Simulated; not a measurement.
# The refractive index n and extinction coefficient k of SrO

SrO, cubic, space group Fm3̄m (No. 225); a = 5.133 Å. The program computed the response with PBE, for independent particles, on a mesh of 10 × 10 × 10 k-points, with Gaussian lines of 0.17 eV full width. The curves follow from the dielectric function.

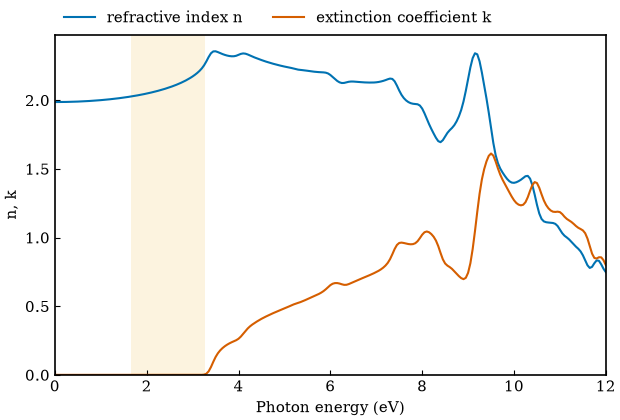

Far below the gap n is 1.99, and at 2 eV it has grown to 2.05. The smallest vertical gap on the mesh is 3.38 eV. k, which sets how fast the wave dies away, is largest at 9.5 eV (1.61). Visible light is shaded. All of it lies below the calculated gap, so a perfect crystal would be colourless at this level.

Small bumps, above all near the onset, can be left over from the k-mesh. Excitons, which would raise the index near the gap, are left out. Local fields are left out too. Since PBE tends to underestimate gaps, a measured index is probably lower.

Run time: 3.1 s on 4 threads of Intel Xeon Platinum 8488C (Sapphire Rapids), shared host (SCF and optical response, PBE, SrO, 2 atoms, k-mesh 8×8×8, cutoff 420 eV, dense mesh 10×10×10).
